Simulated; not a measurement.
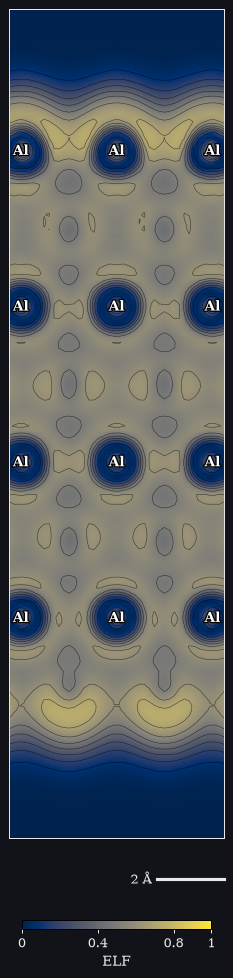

Figure. Al (slab). Electron localisation function on the (100) plane of the calculation cell, a cut from vacuum to vacuum.

All numbers below come from an electronic-structure code, Kohn-Sham DFT of a periodic cell, PBE, built-in PAW.

Core electrons are frozen (PAW), and the valence fields are smoothed inside the atomic spheres.

Interpret the plot.

Answer.
- The plane passes through Al nuclei.
- Atoms just off the plane (Al, 0.8 Å away) can leave unmarked features too.
- Al–Al (2.83 Å): the ELF peaks at about 0.60 between the atoms.

Does the calculation make it a metal, or give it a gap?

Answer. It is gapless in this calculation (a metal or semimetal).

Timing: the PBE single point behind this (8 atoms in its input) took 2.7 s (wall time) on 4 threads of Arm Neoverse V2, with a peak memory of 0.44 GiB. The host was shared with other jobs. The program was a development build.
